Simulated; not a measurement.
# Energies of collinear orders in EuCuAs

EuCuAs (space group P6₃/mmc, No. 194), with a = 4.199 Å and c = 8.334 Å. Several collinear patterns were run to self-consistency, and a Heisenberg model was made from the exchange couplings of one of them. Level: PBE+U, with U = 6 eV on Eu f.

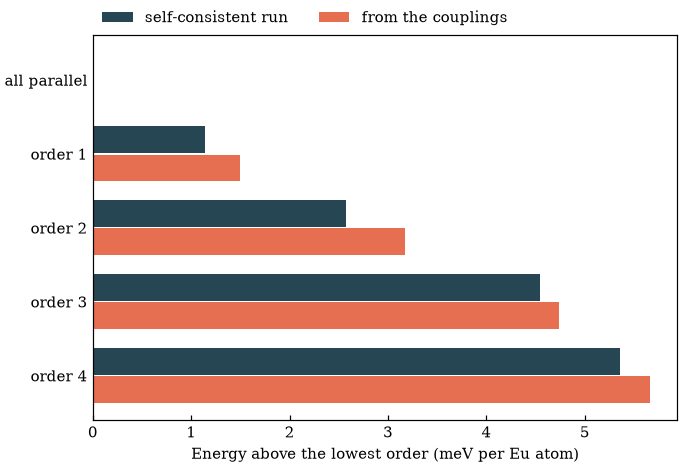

The table tells how many Eu neighbours at a given distance are antiparallel, for the strongest couplings that tell these orders apart (J in meV). Turning one neighbour from parallel to antiparallel adds 2J to the energy per atom. Other couplings, not listed, change the energies by up to 0.37 meV.

| order | of 2 at 4.17 Å (J = 0.33) | of 6 at 4.20 Å (J = 0.47) | of 12 at 8.38 Å (J = 0.06) | self-consistent (meV) | from couplings (meV) |
| --- | --- | --- | --- | --- | --- |
| all parallel | 0 | 0 | 0 | 0.00 | 0.00 |
| order 1 | 1 | 0 | 6 | 1.14 | 1.50 |
| order 2 | 2 | 0 | 12 | 2.57 | 3.17 |
| order 3 | 0 | 4 | 8 | 4.54 | 4.73 |
| order 4 | 2 | 4 | 4 | 5.36 | 5.66 |

Of the five collinear orders, the one with all moments parallel is lowest. Order 4 costs the most, 5.36 meV. Other patterns weren't tried. The couplings, taken from small rotations in the lowest state, give these energies only roughly: they are off by up to 0.60 meV. The real crystal takes a spiral order below about 14.5 K (arXiv:2305.00295), which collinear runs can't give. The cell is a computed one from the Materials Project, not a measured one.

Measured cost of the runs behind these results (PBE+U, spin-polarised, EuCuAs, cutoff 420 eV), all on 4 threads of Arm Neoverse V2, shared host:

| run | atoms | k-mesh | runs | wall time |
| --- | --- | --- | --- | --- |
| SCF | 6 | 8×8×4 | 2 | 14 to 17 s each |
| SCF | 12 | 8×4×4 | 2 | 37 to 38 s each |
| SCF | 12 | 8×8×2 | 1 | 41 s |
| SCF, exchange couplings and bands, from a saved state | 6 | 8×8×4 | 1 | 10 min |

Each time is that of one step. Some steps read the files of earlier runs, which need not all be listed here.
